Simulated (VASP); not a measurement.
# Counting the atoms in a cell of Cu₃N

Cu₃N in the cubic space group Pm3̄m; a = 3.789 Å. This is the relaxed structure, by PBE with D3(BJ) dispersion in VASP.

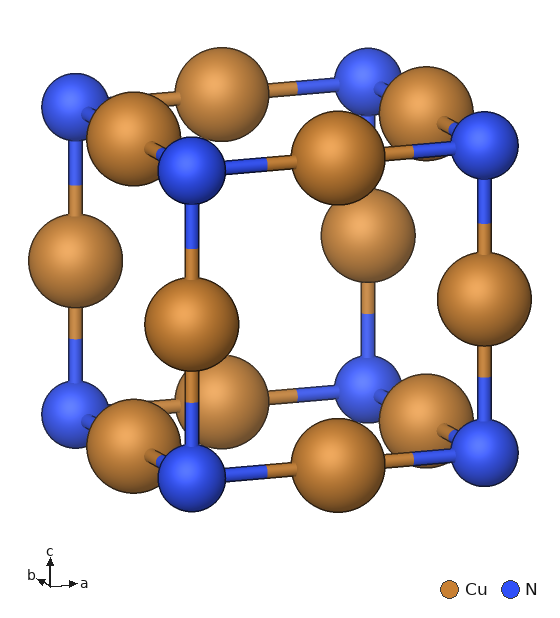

An atom on a face belongs half to this cell, one on an edge a quarter and one at a corner an eighth, since the neighbouring cells share it. That gives:

| element | place | drawn | share of each | atoms |
| --- | --- | --- | --- | --- |
| Cu | on an edge | 12 | 1/4 | 3 |
| N | at a corner | 8 | 1/8 | 1 |

So the cell holds 3 Cu and 1 N, which is one formula unit of Cu₃N.

Its volume is 54.39 Å³ and the atoms in it weigh 204.65 u, so the density is 204.65 × 1.6605 / 54.39 = 6.25 g/cm³.

Run time: 81 s on 2 MPI ranks of AMD EPYC 7R13 (Zen 3), shared host (VASP, cell relaxation, PBE+D3(BJ), Cu3N, 4 atoms, k-mesh 6×6×6, cutoff 560 eV).
